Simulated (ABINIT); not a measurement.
BiTeBr: effective mass calculation (part 1 of 3)

The run: effective mass calculation of BiTeBr (P3m1, 3 atoms in the cell). Method and program: Kohn-Sham DFT of a periodic cell, PBE, JTH PAW PBE v2.0, no spin polarisation (ABINIT 10.8.3).

The structure derives from a Materials Project entry.

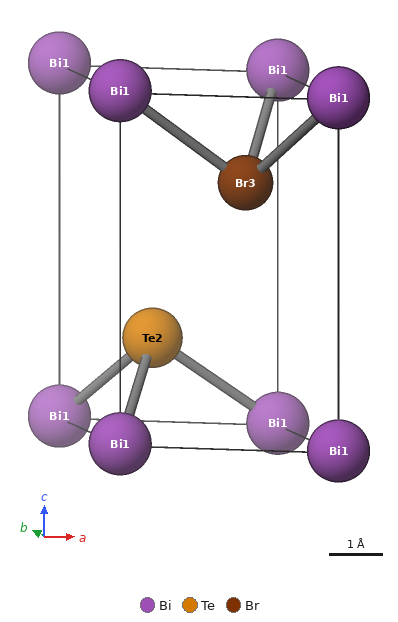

The input geometry (ball-and-stick view of the cell of the calculation, seen slightly off an axis; atoms are numbered from 1 in the order of the input). Near neighbours in the crystal (not all of them lie inside the picture): Bi has 3 Br at 3.11 Å and 3 Te at 3.03 Å; Te has 3 Bi at 3.03 Å; Br has 3 Bi at 3.11 Å.

The input
```
# Datasets
ndtset 3

# Pseudopotentials
pp_dirpath "./"
pseudos "Bi.GGA_PBE-JTH.xml, Te.GGA_PBE-JTH.xml, Br.GGA_PBE-JTH.xml"

# Structure
acell 3*1.0
rprim
     8.1440112344     0.0000000000     0.0000000000
    -4.0720056172     7.0529206177     0.0000000000
     0.0000000000     0.0000000000    12.8648269044
ntypat 3
znucl 83 52 35
natom 3
typat 1 2 3
xred
            0.0            0.0   0.0061479500
            1/3            2/3   0.2609319900
            2/3            1/3   0.7329200600

# Plane-wave basis
ecut 19.0
pawecutdg 38.0
pawxcdev 0

# Exchange and correlation
ixc 11

# Bands and occupations
occopt 1

# SCF cycle
nstep 80
diemac 6.0

# Output
iomode 3
prteig 0
prtebands 0

# Dataset 1: ground state
kptopt1 1
ngkpt1 5 5 3
nshiftk1 1
shiftk1 0.0 0.0 0.0
nband1 14
tolvrs1 1.0e-11
prtden1 1
prtwf1 0

# Datasets 2 and 3: the band edges
kptopt2 0
nkpt2 1
kpt2
  0.0 0.0 1/3
istwfk2 1*1
nband2 20
getden2 1
kptopt3 0
nkpt3 1
kpt3
  0.0 0.0 1/3
istwfk3 1*1
nband3 20
getden3 1

# Dataset 2: bands at fixed density
iscf2 -2
nbdbuf2 2
tolwfr2 1.0e-20
nstep2 200

# Dataset 3: effective masses
iscf3 -3
getwfk3 2
rfelfd3 2
rfdir3 1 1 1
nqpt3 1
qpt3 0.0 0.0 0.0
tolwfr3 1.0e-20
nbdbuf3 2
nstep3 200
efmas3 1
efmas_bands3 14 15
efmas_calc_dirs3 1
efmas_n_dirs3 5
efmas_dirs3
  1 0 0
  0 1 0
  0 0 1
  1 1 0
  1 1 1
efmas_ntheta3 40
prtwf3 0
prtden3 0
prtpot3 0
```

Machine: 1 thread of Arm Neoverse V1, 24 GiB of memory available, shared host.

Launched with:
```bash
abinit run.abi > log 2>&1
```

What the program printed
```
.Version 10.8.3 of ABINIT
 DATASET    1 : space group P3 m 1 (#156); Bravais hP (primitive hexag.)
================================================================================
 Values of the parameters that define the memory need for DATASET  1.
     intxc =       0    ionmov =       0      iscf =      17    lmnmax =      18
     lnmax =       6     mgfft =      54  mpssoang =       3    mqgrid =    3570
     natom =       3  nloc_mem =       2    nspden =       1   nspinor =       1
    nsppol =       1      nsym =       6    n1xccc =       1    ntypat =       3
    occopt =       1   xclevel =       2
       mpw =        2940          nfft =       55296          nkpt =          12
 PAW method is used; the additional fine FFT grid is defined by:
   mgfftf=        72    nfftf =    165888
================================================================================
================================================================================

 DATASET    2 : space group P3 m 1 (#156); Bravais hP (primitive hexag.)
================================================================================
 Values of the parameters that define the memory need for DATASET  2.
     intxc =       0    ionmov =       0      iscf =      -2    lmnmax =      18
     lnmax =       6     mgfft =      54  mpssoang =       3    mqgrid =    3570
     natom =       3  nloc_mem =       2    nspden =       1   nspinor =       1
    nsppol =       1      nsym =       6    n1xccc =       1    ntypat =       3
    occopt =       1   xclevel =       2
       mpw =        2887          nfft =       55296          nkpt =           1
 PAW method is used; the additional fine FFT grid is defined by:
   mgfftf=        72    nfftf =    165888
================================================================================
================================================================================

 DATASET    3 : space group P3 m 1 (#156); Bravais hP (primitive hexag.)
================================================================================
 Values of the parameters that define the memory need for DATASET  3 (RF).
     intxc =       0      iscf =      -3    lmnmax =      18     lnmax =       6
     mgfft =      54  mpssoang =       3    mqgrid =    3001     natom =       3
  nloc_mem =       2    nspden =       1   nspinor =       1    nsppol =       1
      nsym =       6    n1xccc =       1    ntypat =       3    occopt =       1
   xclevel =       2
      nfft =       55296          nkpt =           1
================================================================================
================================================================================

--------------------------------------------------------------------------------
------------- Echo of variables that govern the present computation ------------
--------------------------------------------------------------------------------
 -outvars: echo values of preprocessed input variables --------
            acell      1.0000000000E+00  1.0000000000E+00  1.0000000000E+00 Bohr
              amu      2.08980370E+02  1.27600000E+02  7.99040000E+01
           diemac      6.00000000E+00
             ecut      1.90000000E+01 Hartree
           getden1          0
           getden2          1
           getden3          1
           getwfk1          0
           getwfk2          0
           getwfk3          2
             iscf1         17
             iscf2         -2
             iscf3         -3
              ixc          11
           jdtset        1    2    3
           kptopt1          1
           kptopt2          0
           kptopt3          0
         kptrlatt        5    0    0      0    5    0      0    0    3
          kptrlen1     3.85944807E+01
          kptrlen2     3.00000000E+01
          kptrlen3     3.00000000E+01
            natom           3
            nband1         14
            nband2         20
            nband3         20
           nbdbuf1          0
           nbdbuf2          2
           nbdbuf3          2
           ndtset           3
            ngfft          32      32      54
          ngfftdg          48      48      72
             nkpt1         12
             nkpt2          1
             nkpt3          1
             nqpt1          0
             nqpt2          0
             nqpt3          1
            nstep1         80
            nstep2        200
            nstep3        200
             nsym           6
           ntypat           3
        optdriver1          0
        optdriver2          0
        optdriver3          1
        pawecutdg      3.80000000E+01 Hartree
         pawxcdev           0
           prtden1          1
           prtden2          1
           prtden3          0
        prtebands           0
           prteig           0
            prtwf1          0
            prtwf2          1
            prtwf3          0
           rfelfd1          0
           rfelfd2          0
           rfelfd3          2
            rprim      8.1440112344E+00  0.0000000000E+00  0.0000000000E+00
                      -4.0720056172E+00  7.0529206177E+00  0.0000000000E+00
                       0.0000000000E+00  0.0000000000E+00  1.2864826904E+01
           shiftk1     0.00000000E+00  0.00000000E+00  0.00000000E+00
           shiftk2     5.00000000E-01  5.00000000E-01  5.00000000E-01
           shiftk3     5.00000000E-01  5.00000000E-01  5.00000000E-01
          spgroup         156
           tolvrs1     1.00000000E-11
           tolvrs2     0.00000000E+00
           tolvrs3     0.00000000E+00
           tolwfr1     0.00000000E+00
           tolwfr2     1.00000000E-20
           tolwfr3     1.00000000E-20
            typat      1  2  3
           useylm           1
           xangst      0.0000000000E+00  0.0000000000E+00  4.1853849340E-02
                      -7.5513720420E-17  2.4881632391E+00  1.7763658126E+00
                       2.1548125738E+00  1.2440816196E+00  4.9895535535E+00
            xcart      0.0000000000E+00  0.0000000000E+00  7.9092312567E-02
                      -1.4270025034E-16  4.7019470785E+00  3.3568448852E+00
                       4.0720056172E+00  2.3509735392E+00  9.4288897067E+00
             xred      0.0000000000E+00  0.0000000000E+00  6.1479500000E-03
                       3.3333333333E-01  6.6666666667E-01  2.6093199000E-01
                       6.6666666667E-01  3.3333333333E-01  7.3292006000E-01
            znucl       83.00000   52.00000   35.00000

================================================================================

 chkinp: Checking input parameters for consistency, jdtset=   1.

 chkinp: Checking input parameters for consistency, jdtset=   2.

 chkinp: Checking input parameters for consistency, jdtset=   3.

================================================================================
== DATASET  1 ==================================================================

--- !DatasetInfo
iteration_state: {dtset: 1, }
dimensions: {natom: 3, nkpt: 12, mband: 14, nsppol: 1, nspinor: 1, nspden: 1, mpw: 2940, }
cutoff_energies: {ecut:  19.0, pawecutdg:  38.0, }
electrons: {nelect:   2.80000000E+01, charge:   0.00000000E+00, occopt:   1.00000000E+00, tsmear:   1.00000000E-02, }
meta: {optdriver: 0, ionmov: 0, optcell: 0, iscf: 17, paral_kgb: 0, }
...

 Exchange-correlation functional for the present dataset will be:
  GGA: Perdew-Burke-Ernzerhof functional - ixc=11
  J.P.Perdew, K.Burke, M.Ernzerhof, PRL 77, 3865 (1996)

 Real(R)+Recip(G) space primitive vectors, cartesian coordinates (Bohr,Bohr^-1):
 R(1)=  8.1440112  0.0000000  0.0000000  G(1)=  0.1227896  0.0708926  0.0000000
 R(2)= -4.0720056  7.0529206  0.0000000  G(2)=  0.0000000  0.1417852  0.0000000
 R(3)=  0.0000000  0.0000000 12.8648269  G(3)=  0.0000000  0.0000000  0.0777313
 Unit cell volume ucvol=  7.3894363E+02 bohr^3
 Angles (23,13,12)=  9.00000000E+01  9.00000000E+01  1.20000000E+02 degrees

 Coarse grid specifications (used for wave-functions):

 getcut: wavevector=  0.0000  0.0000  0.0000  ngfft=  32  32  54
         ecut(hartree)=     19.000   => boxcut(ratio)=   2.00249

 Fine grid specifications (used for densities):

 getcut: wavevector=  0.0000  0.0000  0.0000  ngfft=  48  48  72
         ecut(hartree)=     38.000   => boxcut(ratio)=   2.01684

--- Pseudopotential description ------------------------------------------------
- pspini: atom type   1  psp file is ./Bi.GGA_PBE-JTH.xml
 Pseudopotential format is: paw10
 basis_size (lnmax)=  6 (lmn_size= 18), orbitals=   0   0   1   1   2   2
 Spheres core radius: rc_sph= 2.41230754
 Shapefunction is BESSEL type: shapef(r,l)=aa(1,l)*jl(q(1,l)*r)+aa(2,l)*jl(q(2,l)*r)
 Radius for shape functions =  2.20555141
 Compensation charge density is not taken into account in XC energy/potential

- pspini: atom type   2  psp file is ./Te.GGA_PBE-JTH.xml
 Pseudopotential format is: paw10
 basis_size (lnmax)=  4 (lmn_size=  8), orbitals=   0   0   1   1
 Spheres core radius: rc_sph= 2.31107438
 Shapefunction is SIN type: shapef(r)=[sin(pi*r/rshp)/(pi*r/rshp)]**2
 Radius for shape functions =  2.10488624
 Compensation charge density is not taken into account in XC energy/potential

- pspini: atom type   3  psp file is ./Br.GGA_PBE-JTH.xml
 Pseudopotential format is: paw10
 basis_size (lnmax)=  4 (lmn_size=  8), orbitals=   0   0   1   1
 Spheres core radius: rc_sph= 2.20918964
 Shapefunction is BESSEL type: shapef(r,l)=aa(1,l)*jl(q(1,l)*r)+aa(2,l)*jl(q(2,l)*r)
 Radius for shape functions =  2.00422552
 Compensation charge density is not taken into account in XC energy/potential

   4.70681867E+03                                ecore*ucvol(ha*bohr**3)
--------------------------------------------------------------------------------

================================================================================

--- !BeginCycle
iteration_state: {dtset: 1, }
solver: {iscf: 17, nstep: 80, nline: 4, wfoptalg: 10, }
tolerances: {tolvrs: 1.00E-11, }
...

     iter   Etot(hartree)      deltaE(h)  residm     nres2
 ETOT  1  -90.262196996597    -9.026E+01 9.710E+00 1.054E+01
 ETOT  2  -94.191175132526    -3.929E+00 4.178E-01 1.491E+01
 ETOT  3  -94.167268048974     2.391E-02 1.813E-01 5.845E+00
 ETOT  4  -94.163511008108     3.757E-03 1.387E-03 3.747E+00
 ETOT  5  -94.153701432331     9.810E-03 2.916E-04 2.604E+00
 ETOT  6  -94.134084718667     1.962E-02 9.773E-04 5.781E-01
 ETOT  7  -94.131843742943     2.241E-03 3.989E-04 1.386E-01
 ETOT  8  -94.132036599745    -1.929E-04 1.463E-05 1.009E-01
 ETOT  9  -94.131922358938     1.142E-04 2.385E-06 8.679E-02
 ETOT 10  -94.131355913612     5.664E-04 5.126E-05 3.785E-03
 ETOT 11  -94.131386444819    -3.053E-05 1.540E-06 5.370E-04
 ETOT 12  -94.131385875867     5.690E-07 5.093E-07 5.218E-05
 ETOT 13  -94.131386152016    -2.761E-07 3.582E-08 2.887E-05
 ETOT 14  -94.131385987606     1.644E-07 2.484E-08 7.167E-06
 ETOT 15  -94.131386021860    -3.425E-08 3.356E-09 4.724E-07
 ETOT 16  -94.131386029048    -7.187E-09 1.161E-10 8.621E-08
 ETOT 17  -94.131386031505    -2.457E-09 6.914E-11 4.254E-08
 ETOT 18  -94.131386031545    -3.996E-11 3.784E-11 6.524E-09
 ETOT 19  -94.131386031707    -1.623E-10 1.228E-11 8.329E-09
 ETOT 20  -94.131386031672     3.527E-11 3.954E-12 9.887E-10
 ETOT 21  -94.131386031683    -1.076E-11 1.395E-12 4.301E-10
 ETOT 22  -94.131386031682     1.094E-12 9.152E-14 1.652E-10
 ETOT 23  -94.131386031681     8.953E-13 8.451E-14 1.916E-12

 At SCF step   23       nres2   =  1.92E-12 < tolvrs=  1.00E-11 =>converged.

 Cartesian components of stress tensor (hartree/bohr^3)
  sigma(1 1)= -2.23270123E-05  sigma(3 2)=  0.00000000E+00
  sigma(2 2)= -2.23270123E-05  sigma(3 1)=  0.00000000E+00
  sigma(3 3)= -1.98118790E-05  sigma(2 1)=  0.00000000E+00

--- !ResultsGS
iteration_state: {dtset: 1, }
comment   : Summary of ground state results
lattice_vectors:
- [  8.1440112,   0.0000000,   0.0000000, ]
- [ -4.0720056,   7.0529206,   0.0000000, ]
- [  0.0000000,   0.0000000,  12.8648269, ]
lattice_lengths: [   8.14401,    8.14401,   12.86483, ]
lattice_angles: [ 90.000,  90.000, 120.000, ] # degrees, (23, 13, 12)
lattice_volume:   7.3894363E+02
convergence: {deltae:  8.953E-13, res2:  1.916E-12, residm:  8.451E-14, diffor: null, }
etotal    :  -9.41313860E+01
entropy   :   0.00000000E+00
fermie    :  -6.13687703E-02
cartesian_stress_tensor: # hartree/bohr^3
- [ -2.23270123E-05,   0.00000000E+00,   0.00000000E+00, ]
- [  0.00000000E+00,  -2.23270123E-05,   0.00000000E+00, ]
- [  0.00000000E+00,   0.00000000E+00,  -1.98118790E-05, ]
pressure_GPa:   6.3222E-01
xred      :
- [  0.0000E+00,   0.0000E+00,   6.1480E-03, Bi]
- [  3.3333E-01,   6.6667E-01,   2.6093E-01, Te]
- [  6.6667E-01,   3.3333E-01,   7.3292E-01, Br]
cartesian_forces: # hartree/bohr
- [ -0.00000000E+00,  -0.00000000E+00,  -6.39497804E-04, ]
- [ -0.00000000E+00,  -0.00000000E+00,   2.07035697E-03, ]
- [ -0.00000000E+00,  -0.00000000E+00,  -1.43085917E-03, ]
force_length_stats: {min:   6.39497804E-04, max:   2.07035697E-03, mean:   1.38023798E-03, }
...

 Integrated electronic density in atomic spheres:
 ------------------------------------------------
 Atom  Sphere_radius  Integrated_density
    1        2.41231         12.05363696
    2        2.31107          3.10780064
    3        2.20919          4.90409684

================================================================================

 ----iterations are completed or convergence reached----

 Mean square residual over all n,k,spin=   16.760E-15; max=  84.507E-15
 reduced coordinates (array xred) for    3 atoms
       0.000000000000      0.000000000000      0.006147950000
       0.333333333333      0.666666666667      0.260931990000
       0.666666666667      0.333333333333      0.732920060000
 rms dE/dt=  1.1135E-02; max dE/dt=  1.8413E-02; dE/dt below (all hartree)
    1       0.000000000000      0.000000000000      0.008232098099
    2       0.000000000000      0.000000000000     -0.026629714524
    3       0.000000000000      0.000000000000      0.018412825069

 cartesian coordinates (angstrom) at end:
    1      0.00000000000000     0.00000000000000     0.04185384933963
    2     -0.00000000000000     2.48816323910850     1.77636581256349
    3      2.15481257382939     1.24408161955425     4.98955355349868

 cartesian forces (hartree/bohr) at end:
    1     -0.00000000000000    -0.00000000000000    -0.00063949780377
    2     -0.00000000000000    -0.00000000000000     0.00207035697176
    3     -0.00000000000000    -0.00000000000000    -0.00143085916799
 frms,max,avg= 8.6555656E-04 2.0703570E-03   0.000E+00  0.000E+00 -3.941E-07 h/b

 cartesian forces (eV/Angstrom) at end:
    1     -0.00000000000000    -0.00000000000000    -0.03288429923849
    2     -0.00000000000000    -0.00000000000000     0.10646203597400
    3     -0.00000000000000    -0.00000000000000    -0.07357773673551
 frms,max,avg= 4.4508708E-02 1.0646204E-01   0.000E+00  0.000E+00 -2.026E-05 e/A
 length scales=  1.000000000000  1.000000000000  1.000000000000 bohr
              =  0.529177210544  0.529177210544  0.529177210544 angstroms
 Fermi (or HOMO) energy (hartree) =  -0.06137   Average Vxc (hartree)=  -0.30641
 Eigenvalues (hartree) for nkpt=  12  k points:
 kpt#   1, nband= 14, wtk=  0.01333, kpt=  0.0000  0.0000  0.0000 (reduced coord)
  -0.88313   -0.88313   -0.88307   -0.88275   -0.88275   -0.58120   -0.48928   -0.35856
  -0.12353   -0.11915   -0.11915   -0.08035   -0.07451   -0.07451
 prteigrs : prtvol=0 or 1, do not print more k-points.

--- !EnergyTerms
iteration_state     : {dtset: 1, }
comment             : Components of total free energy in Hartree
kinetic             :  1.18593145698038E+01
hartree             :  3.19784340790260E+01
xc                  : -1.27295550543550E+01
Ewald energy        : -5.96205480066304E+01
psp_core            :  6.36965866349915E+00
local_psp           : -9.32473223495237E+01
PAW spherical_terms :  2.12586320369418E+01
total_energy        : -9.41313860612383E+01
total_energy_eV     : -2.56144550398191E+03
...
```

Cost: the ABINIT run behind this (3 atoms in its input) took 51 s of wall time on one thread of Arm Neoverse V1. The machine was shared with other jobs.
